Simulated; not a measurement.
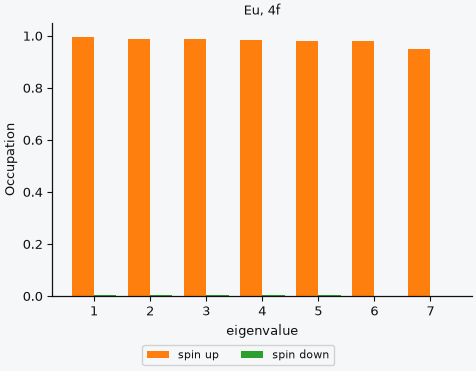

Write a caption with the findings.

Eigenvalues of the local occupation matrix of the f shell (Löwdin-orthogonalised atomic projectors). System: EuAgBi, space group P6_3/mmc, 6 atoms in the cell. DFT PBE, scalar-relativistic, plane waves, PAW, spin-polarised, 6×6×2 k mesh, 420 eV cutoff, Gaussian smearing of 0.1 eV.

Counting eigenvalues over 0.6 as filled, Eu has 7 filled f states (f⁷), 7 up and 0 down; the eigenvalues sum to 6.9.

The run may have settled in a state above the lowest, so this need not be the ground state. The k mesh is coarse for this system. Spin-orbit coupling is left out, which matters for Bi and Eu. Open shells can settle in several states, and this one need not be the lowest.

Cost: a run of the PBE single point behind this (6 atoms in its input) took 6.8 s (wall time) on 8 threads of Arm Neoverse V2, with a peak memory of 0.96 GiB. The host was shared, so the time is rough. The program was a development build.
